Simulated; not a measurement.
# MoS2: a S vacancy, part 2 of 3

Aim: put a S vacancy into a supercell of MoS2, relax it, and see where its spin, its levels and any extra charge sit.

DFT PBE, scalar-relativistic, plane waves, PAW. Earlier steps stand in the parts before.

## 4. The neutral defect

The COD entry's cell or inner coordinates are ideal or old and differ from later refinements, so a difference from it is no clean test against experiment.

Input file input.yaml:

```yaml
crystal:
  lattice:
    - [6.342, 0.0, 1.0e-06]
    - [0.0, 10.984667, 0.0]
    - [-1.5855, -0.915389, 12.229993]
  atoms:
    - { symbol: Mo, position: [-0.0214003213, -0.0228575146, -0.0135435756], spin: -0.1 }
    - { symbol: Mo, position: [0.5156532688, -0.0230378242, -0.0139129414], spin: -0.1 }
    - { symbol: Mo, position: [0.2486285419, 0.2768284925, -0.0046716741], spin: 0.2 }
    - { symbol: Mo, position: [0.4098592794, 0.1338068906, 0.502579074] }
    - { symbol: Mo, position: [0.7501790588, 0.2817911603, 0.0037010912] }
    - { symbol: Mo, position: [0.8410453843, 0.1336455516, 0.5022383043] }
    - { symbol: Mo, position: [0.5004839827, 0.4827002345, -0.0046538659] }
    - { symbol: Mo, position: [0.6263936988, 0.3514100527, 0.5020793081] }
    - { symbol: Mo, position: [-0.0022752624, 0.4828918833, -0.0048343273] }
    - { symbol: Mo, position: [0.1256710228, 0.3810944339, 0.5024457739] }
    - { symbol: Mo, position: [0.7522085258, 0.7749804387, 0.0043402279] }
    - { symbol: Mo, position: [0.9107906482, 0.632762996, 0.5016206361] }
    - { symbol: Mo, position: [0.251079267, 0.7832505401, 0.0035610655] }
    - { symbol: Mo, position: [0.3414411935, 0.6335017237, 0.5012717372] }
    - { symbol: Mo, position: [0.1253087001, 0.8511256715, 0.5008204872] }
    - { symbol: Mo, position: [0.6256091199, 0.8841875748, 0.5019463598] }
    - { symbol: S, position: [0.7776013765, 0.0975957246, 0.1113432731], spin: 0.2 }
    - { symbol: S, position: [0.5267836062, 0.3391121438, 0.1374610573], spin: 0.2 }
    - { symbol: S, position: [0.660820912, 0.2137304851, 0.6470891806] }
    - { symbol: S, position: [0.0415948909, 0.3386889316, 0.1367588433], spin: 0.2 }
    - { symbol: S, position: [0.1541982781, 0.2065212138, 0.6214219429] }
    - { symbol: S, position: [0.7789494887, 0.5966968873, 0.1154165069] }
    - { symbol: S, position: [0.9030243122, 0.4628377256, 0.6262509754] }
    - { symbol: S, position: [0.2778091047, 0.5993974775, 0.112213991] }
    - { symbol: S, position: [0.4082221007, 0.4629689517, 0.62602998] }
    - { symbol: S, position: [0.0348022026, 0.8564914453, 0.1380141182], spin: 0.2 }
    - { symbol: S, position: [0.161064666, 0.7141207981, 0.6457817673] }
    - { symbol: S, position: [0.5351195363, 0.8558969294, 0.1370777036], spin: 0.2 }
    - { symbol: S, position: [0.653948724, 0.707647555, 0.6194141021] }
    - { symbol: S, position: [0.4020323856, 0.9624046983, 0.6258739161] }
    - { symbol: S, position: [0.9079706712, 0.9625557444, 0.6262917724] }
    - { symbol: S, position: [0.096200425, 0.0268110147, 0.3900943609] }
    - { symbol: S, position: [0.5895056294, 0.0240448848, 0.3648696418] }
    - { symbol: S, position: [0.3407055485, 0.2742761501, 0.3689790128] }
    - { symbol: S, position: [0.4735137561, 0.162172886, 0.8865594684] }
    - { symbol: S, position: [0.8417377483, 0.2743676693, 0.3684214156] }
    - { symbol: S, position: [0.9703290072, 0.1622237227, 0.8864916026] }
    - { symbol: S, position: [0.5960477474, 0.5254882852, 0.3890968882] }
    - { symbol: S, position: [0.714788027, 0.4138319357, 0.858205253] }
    - { symbol: S, position: [0.089874166, 0.5222561706, 0.3648931006] }
    - { symbol: S, position: [0.2146164117, 0.4112651666, 0.857919995] }
    - { symbol: S, position: [0.838460048, 0.7740556186, 0.3687234015] }
    - { symbol: S, position: [0.974757817, 0.6597432266, 0.8848436751] }
    - { symbol: S, position: [0.3420176903, 0.7749092429, 0.3680097441] }
    - { symbol: S, position: [0.468967177, 0.6595840345, 0.8851554632] }
    - { symbol: S, position: [0.2152735479, 0.9168877608, 0.8587864509] }
    - { symbol: S, position: [0.713891217, 0.9017129824, 0.8524250257] }
magnetization:
  spin_polarized: true
basis:
  ecutwfc: 420
  fft_grid_basis: typed
kpoints:
  mp_grid: { grid: [2, 1, 1] }
hamiltonian:
  xc: pbe
  pseudopotentials: { kind: paw }
scf:
  occupations: { method: gaussian, width: 0.05 }
output:
  forces: true
  stress: false
  eigenvalues: true
  bader: true
  write_density: true
  volumetric_format: npy
  populations: true
```

Launch:

```console
> dft run input.yaml --threads 4 --pin off --max-ram 10240MiB --backend cpu --events-out ev --progress --plain --runs-dir out
```

Output:

```text
Warning: RAYON_NUM_THREADS=4 ignored (pool sized by the plan → 4); use --threads N
Engine: dft, aarch64-unknown-linux-gnu
Pseudopotentials: kind: paw
Pseudopotential: Mo, paw, valence charge 14, recommended cutoff 420 eV (normal), Mo.paw
Pseudopotential: S, paw, valence charge 6, recommended cutoff 420 eV (normal), S.paw
Functional definition: PBE
  parameter kappa = 0.804
  parameter beta = 0.06672455060314922
  exchange = pbe_x(kappa = kappa, mu = beta*pi^2/3)
  correlation = pbe_c(beta = beta)
Crystal: 47 atoms, lattice volume = 852.000 Å³
Basis set: ecut = 420 eV, 16695 PW (Γ), exchange–correlation on 90×150×180 points (8 copies of the dense FFT grid, shifted against one another)
Bands: 253, of which v1, the nominal top of the filled ones, is band 205 counted from 1 (204 counted from 0)
Symmetry: 1 space group operations
Space group: P1 (ITA 1), of the structure as read, at distance tolerance 9.5e-5 Å
Magnetic group: BNS 1.1 (UNI 1), of the structure as read, at distance tolerance 9.5e-5 Å
k-points: 2
Non-local potential: Mo, projectors of the file, l = 0: 3, l = 1: 2, l = 2: 2, l = 3: 1
Non-local potential: S, projectors of the file, l = 0: 2, l = 1: 2, l = 2: 2
PAW form: soft (Blöchl's): semilocal exchange-correlation on the pseudo side does not see the compensation charge
PAW one-centre angular grid: Mo, 590 points (default); XC on 64 Gauss nodes
PAW one-centre angular grid: S, 110 points (default); XC on 64 Gauss nodes
Starting moments: Σ|m| = 1.4 μB on 8 of 47 sites
Initial wavefunctions: pseudopotential atomic-orbital guess
Functional: x = pbe(κ = 0.804, μ = 0.2195149727645171), c = pbe(β = 0.06672455060314922)
SCF iter   1: F=—  HF=-107308.131071 eV  |F-HF|=—  |Δ(HF+E_count)|=         —  Δρ=4.32e-2 (↑4.29e-2 ↓4.32e-2)  dr2=1.01e2  dr2_m=3.73e-2  M=0.110 μB ∫|m|=0.202 μB  β_m=0.30  ethr=3.10e-3  ⟨swp⟩=6.0  Hψ=3847  notcnv=0  defer=2
Mixer restart at iter 1: flushing history
preconditioner: auto → Kerker (q_TF=auto, 2.415 Å⁻¹)  [metal: Δε(μ)=0.036 eV  Ē_g=8.268 eV  σ=0.050 eV  W_gap=0.39  n_scr=208 (ndim 8)  ℏωp=21.4 eV  f_vac=0.011  D(μ)=18.97/eV (n_scr^D=112)]
spin=Collinear: Kerker preconditioning applied to the charge; magnetization (m = ρ↑ − ρ↓) channel mixes plain (no charge-response kernel on spin).
SCF iter   2: F=—  HF=-107294.416349 eV  |F-HF|=—  |Δ(HF+E_count)|=    1.37e1  Δρ=2.40e-2 (↑2.37e-2 ↓2.40e-2)  dr2=2.45e1  dr2_m=2.01e-2  M=0.058 μB ∫|m|=0.151 μB  β_m=0.44  ethr=3.10e-3  ⟨swp⟩=3.0  Hψ=1996  notcnv=0  defer=150
preconditioner: auto → Resta (q_TF=auto, 2.415 Å⁻¹)  ε∞=8.4  [insulator: Δε(μ)=0.258 eV  Ē_g=7.829 eV  σ=0.050 eV  W_gap=0.51  n_scr=208 (ndim 8)  ℏωp=21.4 eV  f_vac=0.011  D(μ)=30.22/eV (n_scr^D=236)  ε∞_Penn≈8.4]
spin=Collinear: Resta preconditioning applied to the charge; magnetization (m = ρ↑ − ρ↓) channel mixes plain (no charge-response kernel on spin).
SCF iter   3: F=—  HF=-107290.045531 eV  |F-HF|=—  |Δ(HF+E_count)|=    4.37e0  Δρ=8.52e-3 (↑8.37e-3 ↓8.52e-3)  dr2=4.38e0  dr2_m=3.94e-3  M=0.035 μB ∫|m|=0.080 μB  β_m=0.56  ethr=3.10e-3  ⟨swp⟩=3.0  Hψ=1609  notcnv=0  defer=150
SCF iter   4: F=—  HF=-107289.741904 eV  |F-HF|=—  |Δ(HF+E_count)|=   3.04e-1  Δρ=5.00e-3 (↑4.88e-3 ↓5.00e-3)  dr2=1.07e0  dr2_m=1.02e-3  M=0.038 μB ∫|m|=0.059 μB  β_m=0.73  ethr=1.07e-3  ⟨swp⟩=2.0  Hψ=1194  notcnv=0  defer=158
SCF iter   5: F=—  HF=-107289.704790 eV  |F-HF|=—  |Δ(HF+E_count)|=   3.71e-2  Δρ=3.08e-3 (↑3.05e-3 ↓3.08e-3)  dr2=8.45e-1  dr2_m=1.11e-4  M=0.068 μB ∫|m|=0.073 μB  β_m=0.61  ethr=2.60e-4  ⟨swp⟩=3.0  Hψ=1539  notcnv=0  defer=158
SCF iter   6: F=—  HF=-107289.651116 eV  |F-HF|=—  |Δ(HF+E_count)|=   5.37e-2  Δρ=9.63e-4 (↑9.33e-4 ↓9.63e-4)  dr2=6.81e-2  dr2_m=1.67e-4  M=0.105 μB ∫|m|=0.111 μB  β_m=0.71  ethr=2.06e-4  ⟨swp⟩=2.0  Hψ=1304  notcnv=0  defer=158
SCF iter   7: F=—  HF=-107289.665428 eV  |F-HF|=—  |Δ(HF+E_count)|=   1.43e-2  Δρ=9.19e-4 (↑9.14e-4 ↓9.19e-4)  dr2=7.44e-2  dr2_m=5.95e-4  M=0.202 μB ∫|m|=0.214 μB  β_m=0.71  ethr=1.66e-5  ⟨swp⟩=2.0  Hψ=1612  notcnv=0  defer=158
SCF iter   8: F=—  HF=-107289.666738 eV  |F-HF|=—  |Δ(HF+E_count)|=   1.31e-3  Δρ=5.34e-4 (↑5.34e-4 ↓5.20e-4)  dr2=6.11e-3  dr2_m=1.61e-3  M=0.361 μB ∫|m|=0.383 μB  β_m=0.86  ethr=1.66e-5  ⟨swp⟩=2.5  Hψ=1274  notcnv=0  defer=152
SCF iter   9: F=—  HF=-107289.674886 eV  |F-HF|=—  |Δ(HF+E_count)|=   8.15e-3  Δρ=6.47e-4 (↑6.47e-4 ↓5.84e-4)  dr2=1.31e-2  dr2_m=1.97e-3  M=0.570 μB ∫|m|=0.619 μB  β_m=0.86  ethr=1.49e-6  ⟨swp⟩=3.0  Hψ=1774  notcnv=0  defer=152
[... 3 lines left out ...]
SCF iter  13: F=—  HF=-107289.680597 eV  |F-HF|=—  |Δ(HF+E_count)|=   9.30e-5  Δρ=7.18e-5 (↑7.18e-5 ↓6.81e-5)  dr2=8.42e-5  dr2_m=3.00e-5  M=0.763 μB ∫|m|=0.898 μB  β_m=0.73  ethr=3.06e-7  ⟨swp⟩=2.0  Hψ=1288  notcnv=0  defer=152
SCF iter  14: F=—  HF=-107289.680646 eV  |F-HF|=—  |Δ(HF+E_count)|=   4.89e-5  Δρ=4.26e-5 (↑3.94e-5 ↓4.26e-5)  dr2=8.37e-5  dr2_m=6.29e-6  M=0.764 μB ∫|m|=0.899 μB  β_m=0.72  ethr=2.05e-8  ⟨swp⟩=2.2  Hψ=1817  notcnv=0  defer=152
SCF iter  15: F=—  HF=-107289.680654 eV  |F-HF|=—  |Δ(HF+E_count)|=   7.40e-6  Δρ=3.34e-5 (↑3.34e-5 ↓3.05e-5)  dr2=5.89e-5  dr2_m=3.44e-6  M=0.766 μB ∫|m|=0.902 μB  β_m=0.63  ethr=2.04e-8  ⟨swp⟩=2.0  Hψ=1508  notcnv=0  defer=152
SCF iter  16: F=—  HF=-107289.680658 eV  |F-HF|=—  |Δ(HF+E_count)|=   4.16e-6  Δρ=1.50e-5 (↑1.50e-5 ↓1.20e-5)  dr2=1.18e-5  dr2_m=6.04e-7  M=0.770 μB ∫|m|=0.908 μB  β_m=0.60  ethr=1.44e-8  ⟨swp⟩=2.0  Hψ=1311  notcnv=0  defer=152
SCF iter  17: F=—  HF=-107289.680659 eV  |F-HF|=—  |Δ(HF+E_count)|=   9.35e-7  Δρ=5.77e-6 (↑5.77e-6 ↓5.02e-6)  dr2=1.22e-6  dr2_m=1.11e-7  M=0.772 μB ∫|m|=0.913 μB  β_m=0.68  ethr=2.89e-9  ⟨swp⟩=2.2  Hψ=1469  notcnv=0  defer=152
SCF iter  18: F=—  HF=-107289.680660 eV  |F-HF|=—  |Δ(HF+E_count)|=   8.02e-7  Δρ=3.28e-6 (↑2.97e-6 ↓3.28e-6)  dr2=5.54e-7  dr2_m=2.81e-8  M=0.772 μB ∫|m|=0.913 μB  β_m=0.78  ethr=2.97e-10  ⟨swp⟩=2.2  Hψ=1522  notcnv=0  defer=152
SCF iter  19: F=—  HF=-107289.680660 eV  |F-HF|=—  |Δ(HF+E_count)|=   3.80e-7  Δρ=4.57e-6 (↑4.57e-6 ↓3.89e-6)  dr2=1.71e-6  dr2_m=9.32e-9  M=0.772 μB ∫|m|=0.913 μB  β_m=0.59  ethr=1.35e-10  ⟨swp⟩=2.2  Hψ=1766  notcnv=0  defer=152  recentre
SCF iter  20: F=—  HF=-107289.680660 eV  |F-HF|=—  |Δ(HF+E_count)|=   6.07e-8  Δρ=1.41e-6 (↑1.41e-6 ↓1.40e-6)  dr2=1.31e-7  dr2_m=5.14e-9  M=0.772 μB ∫|m|=0.913 μB  β_m=0.56  ethr=1.35e-10  ⟨swp⟩=2.0  Hψ=1760  notcnv=0  defer=152
SCF iter  21: F=—  HF=-107289.680660 eV  |F-HF|=—  |Δ(HF+E_count)|=   2.79e-8  Δρ=5.06e-7 (↑5.06e-7 ↓4.80e-7)  dr2=1.43e-8  dr2_m=4.68e-10  M=0.772 μB ∫|m|=0.913 μB  β_m=0.61  ethr=3.19e-11  ⟨swp⟩=2.2  Hψ=1440  notcnv=0  defer=152
SCF iter  22: F=-107289.680660 eV  HF=-107289.680660 eV  |F-HF|=1.31e-9  |Δ(HF+E_count)|=   8.79e-9  Δρ=3.23e-7 (↑3.23e-7 ↓3.02e-7)  dr2=7.12e-9  dr2_m=1.38e-10  M=0.772 μB ∫|m|=0.913 μB  ethr=3.48e-12  ⟨swp⟩=8.8  Hψ=4173  notcnv=0
SCF 1 converged in 22 iterations: F = -107289.680660 eV  dr2 = 7.12e-9
SCF converged after 22 iterations
Magnetization: 0.7721 μB (205.3860 up, 204.6140 down)
Absolute magnetization: 0.9160 μB (∫|ρ↑−ρ↓|, with the PAW one-centre terms)
Spin contamination: 0.0368 ħ² per cell (⟨S²⟩ above its minimum at these occupations)
Per-site moments (μB) at R_I (Å): [(0.0996927740388145, 0.9527955610258282), (0.10131563669517821, 0.9520204859530973), (0.03258335900756555, 0.9578689284760561), (0.008796377339782719, 0.966903303875827), (0.009113299886725965, 0.9745583023702922), (0.00708291799848928, 0.9681409770453503), (0.029734353944592725, 0.9845480952630209), (-0.0009916530884444758, 0.9835352974590955), (0.03082829140478118, 0.9843424321165714), (0.0019567999037434043, 0.9629737578750877), (0.005153198683374029, 0.9885783673282136), (0.0066282146489362315, 0.9677942606293141), (0.004243998355253571, 0.9805173808471592), (0.006611360155415853, 0.9681947247788181), (0.0032703758223983563, 0.9815801094587603), (0.008064155353934361, 0.9594706397122162), (0.0006700395353803599, 1.0063070627476993), (0.00790853289497505, 0.9749783717654625), (-0.0007182614195205285, 0.9705499436515301), (0.006637432901634342, 0.9745583023702922), (0.00038399241134338166, 0.9961756844694764), (0.0020306638823904912, 1.0056820890813865), (-0.000509726463811549, 0.9669482298142884), (-0.0002772121487929995, 1.0065870190401225), (-0.0006785658984007242, 0.9629737578750877), (0.008785522388962259, 0.9755049329053441), (0.001334696534479924, 0.9704447831435566), (0.0090418972316752, 0.9742929009240309), (0.0008810034419735119, 0.9940468961245112), (-0.0006639425676014718, 0.963839077301244), (0.00016070545324842217, 0.9594706397122162), (0.0022201340976593306, 1.0070128080594978), (0.0012190861379400325, 0.9737160362927274), (0.0002720037825097937, 0.966903303875827), (0.0011197560925544216, 0.9822911167481057), (0.0006626547782324888, 0.9681409770453503), (0.002037149677978572, 0.9806263037252522), (0.005240843430883496, 1.0080691842415266), (-0.00019985918120943568, 0.9825961376275607), (0.0008549336401183769, 0.9797075087617474), (0.0008151261135716124, 0.9578689284760561), (0.0009896859414026816, 0.9677942606293141), (0.008061830136499986, 1.010226268453258), (0.0022247430338461147, 0.9681947247788181), (0.008255010687976223, 1.009924051109152), (0.005722336184821521, 0.9778895813454458), (0.000432942403432269, 0.9520204859530973)]
Free energy (F): -107289.680660 eV
Harris-Foulkes:  -107289.680660 eV  (|F-HF|=1.31e-9)
Internal energy: -107289.669472 eV  (E = F + TS)
E sigma→0 (E₀):  -107289.675066 eV
Entropy (-TS):   -0.011188 eV (-0.238 meV/atom)
Fermi energy:    10.502712 eV
--- Per-component energies (eV) ---
  E_band       = -2566.696340
  E_kinetic    = 10406.743999
  E_local      = -32135.633293  (includes V_loc(G=0)·N_el)
  E_nonlocal   = 3166.863217
  E_hartree    = 12421.501880
  E_xc         = -5960.266207
  E_vxc        = -6394.369196  (∫ρ·V_xc dr)
  E_paw        = -69827.718618  (= ΣΔE_a)
  E_vpaw       = -2453.301073  (= ΣTr[D̂ρ^β])
  E_aug_tail   = 0.000693  (compensation charges beyond the density's cutoff)
  E_ewald      = -25361.161143
  E_smearing   = -0.011188  (= −TS)
  E_closure    = -0.000000  (closes the sum)
  Σ components = -107289.680660   (vs F -107289.680660, Δ=0.00e0)
--- Forces (eV/Å), atoms counted from 1 ---
  atom   1  Mo    -0.00080375    -0.00114979     0.00701720
  atom   2  Mo    -0.00158477    -0.00317610     0.00662565
  atom   3  Mo    -0.00273012     0.00604147     0.00828008
  atom   4  Mo     0.00318879     0.02671708    -0.00819528
  atom   5  Mo     0.00144774    -0.00621880     0.00047151
  atom   6  Mo     0.00432886     0.00782310    -0.00004894
  atom   7  Mo     0.00292042     0.00597158     0.00414851
  atom   8  Mo    -0.00525811     0.02530229     0.00948293
  atom   9  Mo    -0.00579373    -0.00036618     0.00164207
  atom  10  Mo    -0.01033593    -0.01346823    -0.00203086
  atom  11  Mo    -0.00908682    -0.00172742    -0.00311166
  atom  12  Mo    -0.01401173    -0.00141960     0.00244913
  atom  13  Mo    -0.00402920    -0.00243811     0.00477670
  atom  14  Mo    -0.01859954     0.00489713     0.00222109
  atom  15  Mo    -0.00998154     0.00004860     0.00320428
  atom  16  Mo    -0.01798053    -0.01145313     0.00387157
  atom  17  S      0.00069049    -0.01235039    -0.00716302
  atom  18  S     -0.00044378     0.00312015    -0.00747264
  atom  19  S     -0.00158614    -0.00246886     0.00427955
  atom  20  S     -0.00092473     0.00267175    -0.00596264
  atom  21  S      0.00229694     0.00455977     0.00178959
  atom  22  S     -0.00154858     0.00441927    -0.00147730
  atom  23  S     -0.00180248     0.00010780     0.00054233
  atom  24  S      0.00241054    -0.00506098    -0.00880318
  atom  25  S      0.00780453     0.00001055    -0.00203460
  atom  26  S      0.00174987    -0.00366771    -0.00204718
  atom  27  S      0.00883246    -0.00328848    -0.00007185
  atom  28  S      0.00145189    -0.00302968    -0.00262419
  atom  29  S      0.00684553    -0.00227583    -0.00425268
  atom  30  S     -0.00302393    -0.00171058     0.00572345
  atom  31  S      0.01798977     0.00061025     0.01081741
  atom  32  S      0.00408181    -0.01124471    -0.00349953
  atom  33  S     -0.00590677     0.00320960    -0.00665627
  atom  34  S     -0.00364622    -0.00908279    -0.00020412
  atom  35  S      0.00176656     0.00264239    -0.00314655
  atom  36  S      0.00541473     0.00075308     0.00150460
  atom  37  S      0.00029781     0.00311529    -0.00202115
  atom  38  S      0.00322436    -0.00149093     0.00096404
  atom  39  S     -0.00105431     0.00048396    -0.00302669
  atom  40  S      0.01613291     0.00147411    -0.00607891
  atom  41  S      0.00108037    -0.00183274     0.00206361
  atom  42  S      0.01457144     0.00319996    -0.00181557
  atom  43  S     -0.00003693     0.00149051     0.00051286
  atom  44  S      0.00504216    -0.00298758    -0.00237373
  atom  45  S      0.00468771     0.00014757     0.00363924
  atom  46  S      0.00212748    -0.00480602    -0.00271418
  atom  47  S     -0.00022477    -0.00211241     0.00080470
  max |Σ_I F_I| component: 9.79e-6 eV/Å
--- Band table (eV) ---
[... 4 lines left out ...]
--- Löwdin populations: 47 sites ---
  site symbol       q [e]    m [muB]
     0     Mo     13.6841     0.1908
     1     Mo     13.6865     0.1929
     2     Mo     13.6278     0.0721
     3     Mo     13.6523     0.0118
     4     Mo     13.6090     0.0127
     5     Mo     13.6523     0.0096
     6     Mo     13.6238     0.0421
     7     Mo     13.6460    -0.0015
     8     Mo     13.6264     0.0437
     9     Mo     13.6108     0.0028
    10     Mo     13.6564     0.0091
    11     Mo     13.6474     0.0088
    12     Mo     13.6389     0.0044
    13     Mo     13.6447     0.0090
    14     Mo     13.6450     0.0045
    15     Mo     13.6074     0.0111
    16      S      6.2273     0.0078
    17      S      6.0801     0.0120
    18      S      6.0509    -0.0013
    19      S      6.0781     0.0098
    20      S      6.0947     0.0008
    21      S      6.1446     0.0048
    22      S      6.0752    -0.0007
    23      S      6.1684    -0.0007
    24      S      6.0763    -0.0011
    25      S      6.0376     0.0139
    26      S      6.0434     0.0011
    27      S      6.0349     0.0141
    28      S      6.0983     0.0014
    29      S      6.0684    -0.0012
    30      S      6.0696    -0.0000
    31      S      6.2439     0.0040
    32      S      6.0186     0.0017
    33      S      6.0471     0.0005
    34      S      6.1660    -0.0023
    35      S      6.0388     0.0007
    36      S      6.1695    -0.0014
    37      S      6.2418     0.0082
    38      S      6.0340    -0.0002
    39      S      6.0228     0.0007
    40      S      5.9910     0.0043
    41      S      6.0529     0.0012
    42      S      6.1583     0.0128
    43      S      6.0509     0.0025
    44      S      6.1598     0.0130
    45      S      6.0745     0.0051
    46      S      5.9417     0.0094
  spilling = 0.007272 (of n_electrons = 410.000000)
--- Bader charges: 47 sites ---
  site symbol  charge [e]  shift [e]    m [muB]
     0     Mo      1.0863     0.0016     0.1750
     1     Mo      1.0881     0.0016     0.1767
     2     Mo      1.1772     0.0019     0.0715
     3     Mo      1.2033     0.0016     0.0117
     4     Mo      1.2557     0.0017     0.0125
     5     Mo      1.2037     0.0016     0.0094
     6     Mo      1.2357     0.0015     0.0384
     7     Mo      1.2326     0.0015    -0.0011
     8     Mo      1.2358     0.0015     0.0399
     9     Mo      1.3128     0.0018     0.0025
    10     Mo      1.1856     0.0015     0.0076
    11     Mo      1.2095     0.0016     0.0088
    12     Mo      1.2233     0.0016     0.0083
    13     Mo      1.2144     0.0016     0.0092
    14     Mo      1.2358     0.0015     0.0044
    15     Mo      1.3165     0.0018     0.0105
    16      S     -0.7193     0.0006     0.0123
    17      S     -0.6358     0.0010     0.0163
    18      S     -0.5816     0.0011    -0.0001
    19      S     -0.6391     0.0010     0.0147
    20      S     -0.6271     0.0007     0.0009
    21      S     -0.6583     0.0006     0.0048
    22      S     -0.6230     0.0008    -0.0006
    23      S     -0.6611     0.0006     0.0008
    24      S     -0.6218     0.0008    -0.0009
    25      S     -0.6083     0.0010     0.0178
    26      S     -0.5766     0.0011     0.0025
    27      S     -0.6118     0.0011     0.0182
    28      S     -0.6290     0.0007     0.0013
    29      S     -0.6165     0.0008    -0.0003
    30      S     -0.6148     0.0008     0.0008
    31      S     -0.6890     0.0005     0.0035
    32      S     -0.5836     0.0010     0.0027
    33      S     -0.6085     0.0009     0.0011
    34      S     -0.7104     0.0007     0.0114
    35      S     -0.5988     0.0009     0.0011
    36      S     -0.7110     0.0007     0.0128
    37      S     -0.6817     0.0005     0.0071
    38      S     -0.5879     0.0011     0.0005
    39      S     -0.5852     0.0010     0.0012
    40      S     -0.5533     0.0011     0.0032
    41      S     -0.6105     0.0009     0.0013
    42      S     -0.6492     0.0005     0.0109
    43      S     -0.6092     0.0009     0.0030
    44      S     -0.6487     0.0005     0.0111
    45      S     -0.6395     0.0011     0.0220
    46      S     -0.5260     0.0013     0.0055
  estimated error of the sums over rays = 7.2e-4 e
```

Run time: 4.7 min. Hardware: 4 threads of Arm Neoverse N1, shared host; peak memory 3.5 GiB.

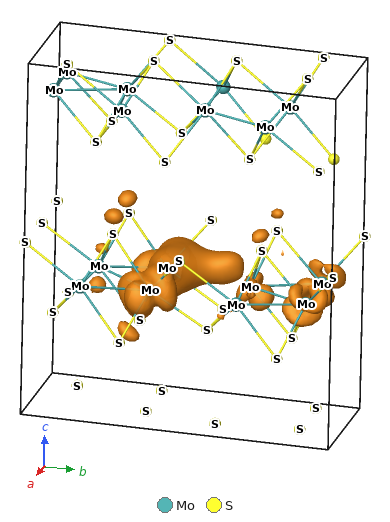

Spin density (up less down): orange surfaces at +0.01 (nothing reaches −0.01) e/Å³, in the supercell (defect at the centre) seen slightly off an axis.

**How large is the moment, and where does it sit?**

The supercell carries 0.8 μB. The unpaired spin is localised: about 65 % lies on the atoms within 3.2 Å of the site, which are 15 % of all atoms; mostly on two Mo atoms 2.7 Å from the site (40 % together) and one Mo atom 2.7 Å from the site (10 %).

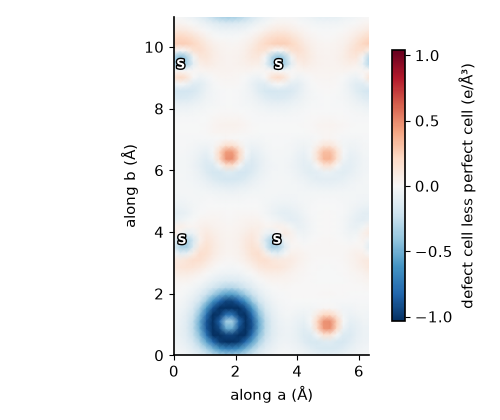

Density of the defect cell less that of the perfect one in a lattice plane of the grid's cell (edges 6.34 and 10.98 Å, at 0.137 of the third edge), which holds S; moved atoms show as pairs of gain and loss.

(Part 2 of 3 ends here.)
